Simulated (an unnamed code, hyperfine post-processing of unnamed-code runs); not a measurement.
# Mn(OH)2 (Pyrochroite): isotropic lines and sites in a paramagnetic 1H spectrum

Calculated values: DFT, PBEsol+U, plane-wave PAW, default files (PAW set soft_2), collinear spin, scalar-relativistic (unnamed code), contact and point-dipole shifts scaled to 330 K with Θ = 0 K (a pure Curie law); spin-only moments, above the ordering temperature.

```cif
data_structure
_symmetry_space_group_name_H-M 'P 1'
_symmetry_Int_Tables_number 1
_cell_length_a 3.2500
_cell_length_b 6.5000
_cell_length_c 4.4800
_cell_angle_alpha 90.000
_cell_angle_beta 90.000
_cell_angle_gamma 120.000
_cell_volume 81.96
loop_
_atom_site_label
_atom_site_type_symbol
_atom_site_fract_x
_atom_site_fract_y
_atom_site_fract_z
_atom_site_occupancy
Mn1 Mn 0.00000 0.00000 0.00000 1
Mn2 Mn 0.00000 0.50000 0.00000 1
O3 O 0.66667 0.16667 0.75603 1
O4 O 0.66667 0.66667 0.75603 1
O5 O 0.33333 0.33333 0.24397 1
O6 O 0.33333 0.83333 0.24397 1
H7 H 0.66667 0.16667 0.53776 1
H8 H 0.66667 0.66667 0.53776 1
H9 H 0.33333 0.33333 0.46224 1
H10 H 0.33333 0.83333 0.46224 1
```

1H MAS at 2.35 T (100.1 MHz), 30 kHz, 330 K; contact and dipolar shift alone, no orbital or quadrupolar part; lines under 1.5 % of the strongest are left out. NMR lines, with heights relative to the strongest:

```csv
position (ppm),intensity
-964.1,4.9
-664.3,19
-364.5,65
-64.7,100
235.2,69
535.0,48
834.8,16
1134.7,31
1434.5,41
1734.3,23
2034.2,22
2334.0,34
2633.8,13
2933.6,25
3233.5,26
3533.3,25
3833.1,17
4133.0,9.4
4432.8,4.2
4732.6,1.6
```

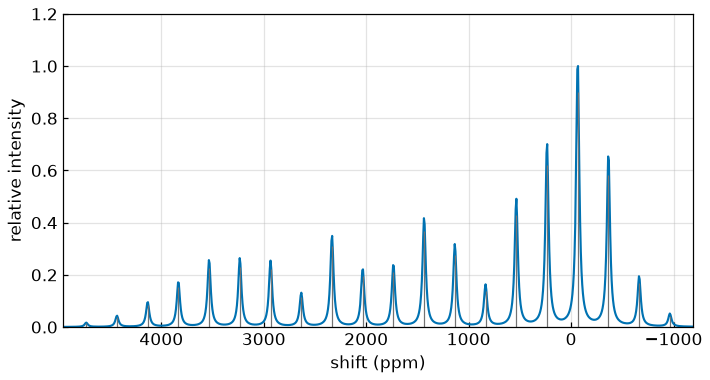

The NMR spectrum, broadened with Lorentzians of width 37 ppm; bars mark the lines.

**Question.** Which lines are isotropic ones rather than spinning sidebands, and which H atoms give them?

Sidebands are spaced by 300 ppm (the spinning rate over the resonance of 100.1 MHz). An isotropic line need not be the tallest: it is the area-weighted centre of its own family of sidebands, and the one that stays put when the rate is changed. Isotropic shifts: 1135 ppm for atom 7 and the 3 atoms equivalent to it (3 Mn through links of 120° (3)), reduced anisotropy 3161 ppm.

Measured cost: 20 s on 4 threads of Arm Neoverse V1, shared host (unnamed code, SCF and fields at the nuclei, PBEsol+U, spin-polarised, MnH2O2, 10 atoms, k-mesh 8×8×6, cutoff 420 eV).

[Logs are printed without paths, hosts, clocks, repeated set-up lines and the standing remarks that a program may print on its own settings, such as how far it seeks lower states.]

[Hosts, paths, dates, database ids (printed as entryN), source tags and the programs' standing remarks are cut or masked in the printed files.]
